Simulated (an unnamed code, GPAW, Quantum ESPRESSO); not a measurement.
# Angle-resolved view of monolayer VO2F, part 2 of 9

Aim: the bands that angle-resolved photoemission would see on monolayer VO2F, and the vacuum level.

unnamed code, Quantum ESPRESSO 7.5 and GPAW 26.7.0; DFT, PBEsol+U, plane-wave PAW, default files, scalar-relativistic (the session's first sound run).

So far. Step 2 (The crystal that the slab is cut from): The starting moments died away, so the state found is non-magnetic.

### 3. Relaxing the atoms

System of this step: VO2F. The cell holds 4 atoms: 1 F, 2 O and 1 V. Its edges and angles: a = 3.188 Å, b = 4.241 Å, c = 17.453 Å, α = 90.0°, β = 90.0°, γ = 90.0°. It derives from VO2F. How the cell was made: sheets cut from a layered crystal; 1 sheet. Regions: L1, 1 atom (1 F); L2, 2 atoms (1 V and 1 O); L3, 1 atom (1 O). Vacuum lies along c.

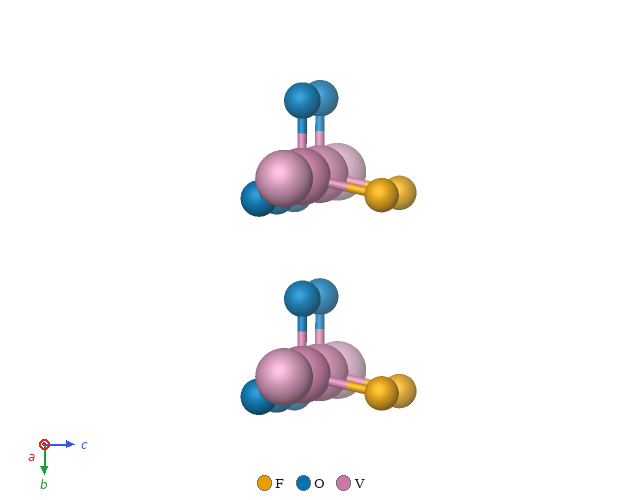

The cell of this step (fluorine orange, oxygen blue, vanadium pink). 2×2×1 cells are drawn. Some periodic images of atoms are drawn too.

The cut or typed positions aren't at rest, and spectra shift with geometry, so the relaxation comes first. A dipole correction cancels the field between unlike faces. A dispersion term is on.

Contents of input.yaml:

```yaml
crystal:
  lattice:
    - [3.188488, 0.0, 0.0]
    - [0.0, 4.241158423, 0.0]
    - [0.0, 0.0, 17.453189806]
  atoms:
    - { symbol: F, position: [0.5, 0.632799561, 0.570279125] }
    - { symbol: O, position: [0.5, 0.156613603, 0.472418712] }
    - { symbol: V, position: [0.5, 0.538913727, 0.471772169], spin: 2.0 }
    - { symbol: O, position: [0.0, 0.644892567, 0.429720875] }
magnetization:
  spin_polarized: true
kpoints:
  mp_grid: { grid: [8, 6, 1] }
scf:
  occupations: { method: fermi_dirac, width: 0.02 }
  n_extra_bands: 8
hamiltonian:
  xc: pbesol
  pseudopotentials: { kind: paw }
  dispersion: d3bj
  hubbard: [{ species: V, l: d, u_eff: 3.25 }]
output:
  forces: true
  write_potential: true
  volumetric_format: []
efield:
  axis: 3
  dipole_correction: true
relax:
  f_tol: 0.03
  max_steps: 45
  cell: { fix: [c, alpha, beta] }
```

On the command line:

```bash
> dft run input.yaml --threads 4 --pin off --max-ram 12288MiB --backend cpu --events-out ev --progress --plain --runs-dir out
```

Numbers of over 12 decimals in the logs are rounded to 6 here.

What it wrote:

```text
[...]
Crystal: 4 atoms, lattice volume = 236.017 Å³
Basis set: ecut = 420 eV, 4599 PW (Γ), exchange–correlation on 48×60×240 points (8 copies of the dense FFT grid, shifted against one another)
Bands: 24, of which v1, the nominal top of the filled ones, is band 16 counted from 1 (15 counted from 0)
Symmetry: 2 space group operations
k-points: 20 of 48 (time reversal used)
[...]
Starting moments: Σ|m| = 2 μB on 1 of 4 sites
[...]
SCF iter   1: F=—  HF=-4810.347677 eV  |F-HF|=—  |Δ(HF+E_count)|=         —  Δρ=7.36e-2 (↑7.36e-2 ↓4.65e-2)  dr2=2.90e1  dr2_m=2.03e0  M=0.000 μB ∫|m|=0.634 μB  β_m=0.30  ethr=3.10e-3  p=-0.000 e·Å  D=-5.65e-7 V/Å  ΔV_dip=0.00 eV  dr2_dipole=1.33e-2  V_vac-E_F(+/−)=8.90/8.90 eV  ⟨swp⟩=6.3  Hψ=4591  notcnv=0
efield: sawtooth ramp at fractional position 0.9500 (placed from the atoms, in the widest stretch of the axis that holds none; the zero of the levels goes with the place), width 0.1000; the density the first Hamiltonian is built on has a dipole p = -0.000 e·Å; the dipole correction subtracts the counter field D = -5.65e-7 V/Å, which shifts the + side's vacuum level by +0.00 eV against the − side's; the planar-averaged density in the ramp window peaks in size at 1.2e-6 e/Å³
[...]
spin=Collinear: Resta preconditioning applied to the charge; magnetization (m = ρ↑ − ρ↓) channel mixes plain (no charge-response kernel on spin).
SCF iter   2: F=—  HF=-4806.866180 eV  |F-HF|=—  |Δ(HF+E_count)|=    3.48e0  Δρ=4.52e-2 (↑4.52e-2 ↓4.39e-2)  dr2=1.85e1  dr2_m=4.43e-1  M=0.000 μB ∫|m|=1.701 μB  β_m=0.30  ethr=3.10e-3  p=-0.044 e·Å  D=-3.41e-2 V/Å  ΔV_dip=0.59 eV  dr2_dipole=1.44e-2  V_vac-E_F(+/−)=9.28/8.68 eV  ⟨swp⟩=4.0  Hψ=2819  notcnv=0  defer=120  κ⁻¹=1.0e0(r=1)
[...]
SCF iter  24: F=-4805.688282 eV  HF=-4805.688282 eV  |F-HF|=8.19e-12  |Δ(HF+E_count)|=  3.64e-11  Δρ=8.75e-8 (↑8.75e-8 ↓6.61e-8)  dr2=3.34e-12  dr2_m=1.05e-11  M=0.000 μB ∫|m|=0.000 μB  ethr=1.00e-12  p=-0.117 e·Å  D=-8.99e-2 V/Å  ΔV_dip=1.57 eV  dr2_dipole=1.15e-14  V_vac-E_F(+/−)=7.85/6.28 eV  ⟨swp⟩=4.3  Hψ=3696  notcnv=0
[...]
SCF 1 converged in 24 iterations: F = -4805.688282 eV  dr2 = 3.34e-12
[...]
relax step   1: F+E_penalty+E_count = -4805.68828212 eV  Δ(F+E_penalty+E_count) = +0.000e0 eV  max|allowed force component| = 1.562e0 eV/Å  Δτ_max = 0.0000 Å  P = -1.880 GPa  Ω = 236.017 Å³  fix = [c, alpha, beta]  reactions: c -1.799 GPa; alpha +0.110 GPa/rad  (24 SCF iters, accepted)
Crystal: 4 atoms, lattice volume = 231.383 Å³
Basis set: ecut = 420 eV, 4523 PW (Γ), exchange–correlation on 48×60×240 points (8 copies of the dense FFT grid, shifted against one another)
[...]
Starting moments: Σ|m| = 2 μB on 1 of 4 sites; this step starts from the density that it was given
[...]
iter 1 solved again at ethr=5.97e-5 eV; its pass at ethr=3.10e-3 eV (dr2=1.91e-2 eV) is discarded
SCF iter   1: F=—  HF=-4805.768559 eV  |F-HF|=—  |Δ(HF+E_count)|=         —  Δρ=1.84e-3 (↑1.84e-3 ↓1.72e-3)  dr2=1.91e-2  dr2_m=2.65e-3  M=0.000 μB ∫|m|=0.011 μB  β_m=0.30  ethr=5.97e-5  p=-0.115 e·Å  D=-8.99e-2 V/Å  ΔV_dip=1.57 eV  dr2_dipole=1.14e-3  V_vac-E_F(+/−)=7.89/6.32 eV  ⟨swp⟩=2.9  Hψ=4863  notcnv=0
efield: sawtooth ramp at fractional position 0.9500 (handed on by an earlier solve), width 0.1000; the density the first Hamiltonian is built on has a dipole p = -0.115 e·Å; the dipole correction subtracts the counter field D = -8.99e-2 V/Å, which shifts the + side's vacuum level by +1.57 eV against the − side's; the planar-averaged density in the ramp window peaks in size at 8.9e-7 e/Å³
[...]
SCF iter   2: F=—  HF=-4805.765681 eV  |F-HF|=—  |Δ(HF+E_count)|=   2.88e-3  Δρ=1.28e-3 (↑1.06e-3 ↓1.28e-3)  dr2=6.62e-3  dr2_m=1.35e-3  M=0.000 μB ∫|m|=0.009 μB  β_m=0.30  ethr=5.97e-5  p=-0.106 e·Å  D=-8.25e-2 V/Å  ΔV_dip=1.44 eV  dr2_dipole=3.75e-8  V_vac-E_F(+/−)=7.75/6.31 eV  ⟨swp⟩=2.2  Hψ=1486  notcnv=0  κ⁻¹=1.0e0(r=1)
[...]
SCF iter  14: F=-4805.765318 eV  HF=-4805.765318 eV  |F-HF|=5.46e-12  |Δ(HF+E_count)|=  1.57e-10  Δρ=1.64e-7 (↑1.64e-7 ↓1.51e-7)  dr2=1.80e-11  dr2_m=4.65e-11  M=0.000 μB ∫|m|=0.000 μB  ethr=1.00e-12  p=-0.102 e·Å  D=-8.01e-2 V/Å  ΔV_dip=1.40 eV  dr2_dipole=4.05e-13  V_vac-E_F(+/−)=7.64/6.24 eV  ⟨swp⟩=4.2  Hψ=4152  notcnv=0
the starting moments were not kept: the SCF closed with an absolute magnetisation of 9.1e-6 μB, where they sum to 2 μB in size (1 site). That is at most 0.1 of that sum. Measured as dr2_m measures the in/out step, that magnetisation stands 4.2e-11 eV from none, at or under the dr2_threshold of 4.0e-7 eV: it is no larger than a step whose dr2_m would equal this threshold.
SCF 2 converged in 14 iterations: F = -4805.765318 eV  dr2 = 1.80e-11
relax step   2: F+E_penalty+E_count = -4805.76531773 eV  Δ(F+E_penalty+E_count) = -7.704e-2 eV  max|allowed force component| = 6.547e-1 eV/Å  Δτ_max = 0.0149 Å  P = -0.795 GPa  Ω = 231.383 Å³  energy of the carried Pulay correction = +4.908e-3 eV  fix = [c, alpha, beta]  reactions: c -0.756 GPa; alpha +0.041 GPa/rad  (14 SCF iters, dr2 threshold 4.00e-7 eV, accepted)
Crystal: 4 atoms, lattice volume = 227.842 Å³
Basis set: ecut = 420 eV, 4425 PW (Γ), exchange–correlation on 48×60×240 points (8 copies of the dense FFT grid, shifted against one another)
[...]
SCF iter  13: F=-4805.782574 eV  HF=-4805.782574 eV  |F-HF|=1.25e-10  |Δ(HF+E_count)|=   1.32e-9  Δρ=2.31e-7 (↑2.31e-7 ↓2.27e-7)  dr2=7.21e-11  dr2_m=6.52e-11  M=0.000 μB ∫|m|=0.000 μB  ethr=3.70e-12  p=-0.094 e·Å  D=-7.50e-2 V/Å  ΔV_dip=1.31 eV  dr2_dipole=1.12e-13  V_vac-E_F(+/−)=7.52/6.21 eV  ⟨swp⟩=5.0  Hψ=4564  notcnv=0
[...]
SCF 3 converged in 13 iterations: F = -4805.782574 eV  dr2 = 7.21e-11
relax step   3: F+E_penalty+E_count = -4805.78257366 eV  Δ(F+E_penalty+E_count) = -1.726e-2 eV  max|allowed force component| = 1.010e-1 eV/Å  Δτ_max = 0.0433 Å  P = +0.112 GPa  Ω = 227.842 Å³  energy of the carried Pulay correction = +8.724e-3 eV  fix = [c, alpha, beta]  reactions: c +0.182 GPa; alpha +0.048 GPa/rad  (13 SCF iters, dr2 threshold 4.00e-7 eV, accepted)
[...]
SCF converged after 8 iterations
Stability not checked: this state was not tested for a lower state beside it, because the mixer in use, unlike msr1, does not test its closes by its own steps (another_mixer; see scf.mixing.algorithm and scf.lower_state_search)
Magnetization: 0.0000 μB (16.0000 up, 16.0000 down)
Absolute magnetization: 0.0000 μB (∫|ρ↑−ρ↓|, with the PAW one-centre terms)
[...]
Per-site moments (μB) at R_I (Å): [(-2.8999191939438056e-8, 0.709478), (-1.708613529143075e-7, 0.656047), (2.0967716369718796e-7, 0.656047), (-9.826141398963645e-8, 0.735971)]
Free energy (F): -4805.777567 eV
[...]
Internal energy: -4805.777567 eV  (E = F + TS)
E sigma→0 (E₀):  -4805.777567 eV
Fermi energy:    -4.232101 eV
Dipole field:    D = -0.074582 V/Å  (p = -0.092990 e·Å, saw-weighted, corrected)
Work function:   Φ+ = 7.5197 eV   Φ− = 6.2180 eV
Levels:          The Fermi level and band energies are counted from a zero that moves with the ramp; work functions are not
[...]
--- Forces (eV/Å), atoms counted from 1 ---
  atom   1  F      0.00000000    -0.00059538    -0.00411108
  atom   2  O      0.00000000    -0.01055864    -0.00055455
  atom   3  V      0.00000000     0.01487420    -0.00289506
  atom   4  O      0.00000000    -0.00372048     0.00756043
  max |Σ_I F_I| component: 2.95e-7 eV/Å
--- Stress (GPa, compression-positive) ---
       -0.000225       0.000000       0.000000
        0.000000      -0.012888       0.001333
        0.000000       0.001333      -0.011930
  P = ⅓ Tr σ = -0.0083 GPa (-0.083 kbar)
--- Band table (eV; the first three rows and the last of 40) ---
  k-point 0 ↑: bands = [... 12 lower, -7.9030, -7.2035, -6.7591, -6.5368, -2.5175, -2.0068, -0.3741, -0.0511, ... 4 higher]
  k-point 1 ↑: bands = [... 12 lower, -7.9407, -7.0667, -6.7571, -6.3213, -2.4064, -1.9510, -0.3266, 0.1600, ... 4 higher]
  k-point 2 ↑: bands = [... 12 lower, -7.9944, -7.0058, -6.7535, -6.0275, -2.1809, -1.8371, -0.2863, 0.2421, ... 4 higher]
  k-point 19 ↓: bands = [... 12 lower, -8.3041, -6.7866, -6.5545, -5.6725, -2.6220, -2.5434, -1.4261, -1.0502, ... 4 higher]
Occupation matrices written to <dir>
--- The result so far, ahead of a search for a lower minimum behind the relaxation; the run's own can be another ---
--- Relaxed structure (7 steps of the walk, 7 accepted, 2 SCFs on fresh bases) ---
  F+E_penalty+E_count = -4805.77756700 eV   max|allowed force component| = 1.487e-2 eV/Å   (the final SCF, on the basis selected at the relaxed cell)
  cell:  # Å, volume = 225.6150 Å³
    - [3.128476, -9.111075762019014e-18, 0]
    - [-1.2119072021183108e-17, 4.132000, 0]
    - [0, 0, 17.453189806]
  atoms:
    - { symbol: F, position: [0.5, 0.634205, 0.568842] }
    - { symbol: O, position: [0.5, 0.155785, 0.472569] }
    - { symbol: V, position: [0.5, 0.540686, 0.472815] }
    - { symbol: O, position: [-1.9850448475775888e-19, 0.642543, 0.429965] }
--- Search for a lower minimum behind the relaxation: the rows below count on from the relaxation's ---
SCF iter   1: F=—  HF=-4810.140459 eV  |F-HF|=—  |Δ(HF+E_count)|=         —  Δρ=7.80e-2 (↑7.80e-2 ↓4.75e-2)  dr2=2.70e1  dr2_m=2.65e0  M=0.000 μB ∫|m|=0.611 μB  β_m=0.30  ethr=3.10e-3  p=-0.000 e·Å  D=-3.78e-7 V/Å  ΔV_dip=0.00 eV  dr2_dipole=3.07e-3  V_vac-E_F(+/−)=9.00/9.00 eV  ⟨swp⟩=6.3  Hψ=4605  notcnv=0  defer=1
efield: sawtooth ramp at fractional position 0.9500 (set: `efield.ramp_position`, or a place that a band, a saddle search or an elastic batch's reference lends), width 0.1000; the density the first Hamiltonian is built on has a dipole p = -0.000 e·Å; the dipole correction subtracts the counter field D = -3.78e-7 V/Å, which shifts the + side's vacuum level by +0.00 eV against the − side's; the planar-averaged density in the ramp window peaks in size at 9.9e-7 e/Å³
[...]
SCF iter   2: F=—  HF=-4806.483745 eV  |F-HF|=—  |Δ(HF+E_count)|=    3.66e0  Δρ=4.34e-2 (↑3.54e-2 ↓4.34e-2)  dr2=1.22e1  dr2_m=6.25e-1  M=0.000 μB ∫|m|=1.486 μB  β_m=0.30  ethr=3.10e-3  p=-0.024 e·Å  D=-1.93e-2 V/Å  ΔV_dip=0.34 eV  dr2_dipole=1.54e-2  V_vac-E_F(+/−)=9.09/8.75 eV  ⟨swp⟩=4.1  Hψ=2782  notcnv=0  defer=120  κ⁻¹=1.0e0(r=1)
[...]
SCF iter   8: F=—  HF=-4805.724641 eV  |F-HF|=—  |Δ(HF+E_count)|=   1.97e-2  Δρ=5.61e-3 (↑5.61e-3 ↓4.98e-3)  dr2=1.51e-3  dr2_m=5.78e-2  M=0.000 μB ∫|m|=0.511 μB  β_m=0.56  ethr=4.89e-6  p=-0.093 e·Å  D=-7.45e-2 V/Å  ΔV_dip=1.30 eV  dr2_dipole=1.86e-7  V_vac-E_F(+/−)=7.64/6.33 eV  ⟨swp⟩=2.0  Hψ=1341  notcnv=0  defer=119
density mixer auto → msr1: gapped (density of states about μ 0.03 of a free-electron gas's, 24 screened modes)
SCF iter   9: F=—  HF=-4805.828587 eV  |F-HF|=—  |Δ(HF+E_count)|=   1.04e-1  Δρ=9.27e-3 (↑5.51e-3 ↓9.27e-3)  dr2=5.54e-1  dr2_m=7.60e-3  M=0.000 μB ∫|m|=0.287 μB  β_m=0.19  ethr=4.71e-6  p=-0.089 e·Å  D=-7.15e-2 V/Å  ΔV_dip=1.25 eV  dr2_dipole=5.01e-4  V_vac-E_F(+/−)=7.61/6.37 eV  ⟨swp⟩=3.2  Hψ=2200  notcnv=0  defer=119  recentre
[...]
SCF iter  22: F=-4805.777567 eV  HF=-4805.777567 eV  |F-HF|=8.00e-11  |Δ(HF+E_count)|=  6.91e-11  Δρ=1.81e-7 (↑1.81e-7 ↓1.10e-7)  dr2=1.10e-10  dr2_m=2.18e-11  M=0.000 μB ∫|m|=0.000 μB  ethr=2.77e-12  p=-0.093 e·Å  D=-7.46e-2 V/Å  ΔV_dip=1.30 eV  dr2_dipole=2.15e-12  V_vac-E_F(+/−)=7.52/6.22 eV  ⟨swp⟩=1.0  Hψ=2021  notcnv=0
SCF 1 converged in 22 iterations: F = -4805.777567 eV  dr2 = 1.10e-10
SCF converged after 8 iterations
[...]
Magnetization: 0.0000 μB (16.0000 up, 16.0000 down)
Absolute magnetization: 0.0000 μB (∫|ρ↑−ρ↓|, with the PAW one-centre terms)
[...]
Per-site moments (μB) at R_I (Å): [(-2.8999191939438056e-8, 0.709478), (-1.708613529143075e-7, 0.656047), (2.0967716369718796e-7, 0.656047), (-9.826141398963645e-8, 0.735971)]
Free energy (F): -4805.777567 eV
[...]
Internal energy: -4805.777567 eV  (E = F + TS)
E sigma→0 (E₀):  -4805.777567 eV
Fermi energy:    -4.232101 eV
Dipole field:    D = -0.074582 V/Å  (p = -0.092990 e·Å, saw-weighted, corrected)
Work function:   Φ+ = 7.5197 eV   Φ− = 6.2180 eV
[...]
--- Forces (eV/Å), atoms counted from 1 ---
  atom   1  F      0.00000000    -0.00059538    -0.00411108
  atom   2  O      0.00000000    -0.01055864    -0.00055455
  atom   3  V      0.00000000     0.01487420    -0.00289506
  atom   4  O      0.00000000    -0.00372048     0.00756043
  max |Σ_I F_I| component: 2.95e-7 eV/Å
--- Stress (GPa, compression-positive) ---
       -0.000225       0.000000       0.000000
        0.000000      -0.012888       0.001333
        0.000000       0.001333      -0.011930
  P = ⅓ Tr σ = -0.0083 GPa (-0.083 kbar)
--- Band table (eV; the first three rows and the last of 40) ---
  k-point 0 ↑: bands = [... 12 lower, -7.9030, -7.2035, -6.7591, -6.5368, -2.5175, -2.0068, -0.3741, -0.0511, ... 4 higher]
  k-point 1 ↑: bands = [... 12 lower, -7.9407, -7.0667, -6.7571, -6.3213, -2.4064, -1.9510, -0.3266, 0.1600, ... 4 higher]
  k-point 2 ↑: bands = [... 12 lower, -7.9944, -7.0058, -6.7535, -6.0275, -2.1809, -1.8371, -0.2863, 0.2421, ... 4 higher]
  k-point 19 ↓: bands = [... 12 lower, -8.3041, -6.7866, -6.5545, -5.6725, -2.6220, -2.5434, -1.4261, -1.0502, ... 4 higher]
--- Relaxed structure (7 steps of the walk, 7 accepted, 2 SCFs on fresh bases) ---
[...]
cell:  # Å, volume = 225.6150 Å³
    - [3.128476, -9.111075762019014e-18, 0]
    - [-1.2119072021183108e-17, 4.132000, 0]
    - [0, 0, 17.453189806]
  atoms:
    - { symbol: F, position: [0.5, 0.634205, 0.568842] }
    - { symbol: O, position: [0.5, 0.155785, 0.472569] }
    - { symbol: V, position: [0.5, 0.540686, 0.472815] }
    - { symbol: O, position: [-1.9850448475775888e-19, 0.642543, 0.429965] }
```

The job ended after 83 s (4 threads of Arm Neoverse V1, shared host; peak memory 0.66 GiB; 5.4 min of CPU time).

Step by step:

```csv
step,energy less that of the first step (eV),largest force component (eV/Å),pressure (GPa),volume (Å³)
1,0.0000,1.5625,-1.88,236.02
2,-0.0770,0.6547,-0.80,231.38
3,-0.0943,0.1010,0.11,227.84
4,-0.0954,0.0166,0.01,227.90
5*,-0.0883,0.0171,-0.05,227.90
6,-0.0896,0.0317,0.00,227.07
7,-0.0908,0.0114,0.01,226.17
8,-0.0915,0.0144,0.00,225.61
9*,-0.0893,0.0149,-0.01,225.61
9*,-0.0893,0.0149,-0.01,225.61
```

Relaxation steps marked * repeat the geometry before them on a plane-wave basis chosen anew for their cell, so energy and pressure can jump there.

Forces are held to the 2 operations that the run works with; a distortion that breaks them can't arise in this run.

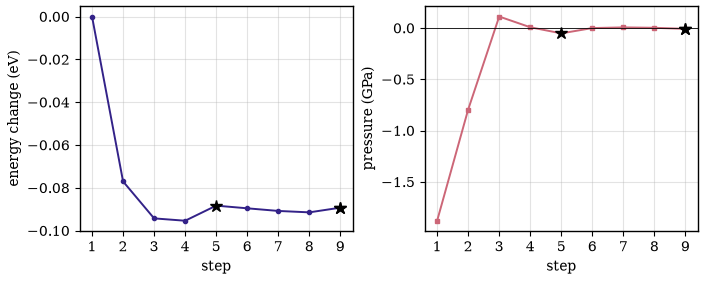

Energy and pressure along the relaxation. Stars mark steps on a basis chosen anew.

```csv
cell as run,before,after,change
a (Å),3.188,3.128,-1.9 %
b (Å),4.241,4.132,-2.6 %
```

The atoms that moved most (Å, along periodic axes as changes of fractional coordinates times the final cell, across vacuum about the mean position):

```csv
atom,dx,dy,dz,length
F1,0.000,0.006,-0.025,0.026
V3,0.000,0.007,0.018,0.020
O4,0.000,-0.010,0.004,0.011
```

The relaxed structure:

```xyz
4
Lattice="3.1285 0.0000 0.0000 0.0000 4.1320 0.0000 0.0000 0.0000 17.4532" Properties=species:S:1:pos:R:3
F     1.5642    2.6205    9.9281
O     1.5642    0.6437    8.2478
V     1.5642    2.2341    8.2521
O     0.0000    2.6550    7.5043
```

Numbers from this step:

```yaml
free_energy: -4805.7776 eV
fermi_energy: -4.232 eV
pressure: -0.008348 GPa
gap_on_the_k_mesh: 2.642 eV
ionisation_potential_upper_face: 8.848 eV
upper_vacuum_level_less_the_lowest_empty_level_kohn_sham_affinity: 6.206 eV
ionisation_potential_lower_face: 7.546 eV
```

The relaxation ends with a largest force component of 0.015 eV/Å. The starting moments have collapsed: the run ends non-magnetic.

[end of part 2 of 9]

[Logs are printed without paths, hosts, clocks, repeated set-up lines and the standing remarks that a program may print on its own settings, such as how far it seeks lower states.]

[Hosts, paths, dates, database ids (printed as entryN), source tags and the programs' standing remarks are cut or masked in the printed files.]

[Maps of the electrostatic potential energy from the unnamed code leave out the sawtooth potential of an applied field or a dipole correction, so their vacuum need not be flat; work functions include it.]
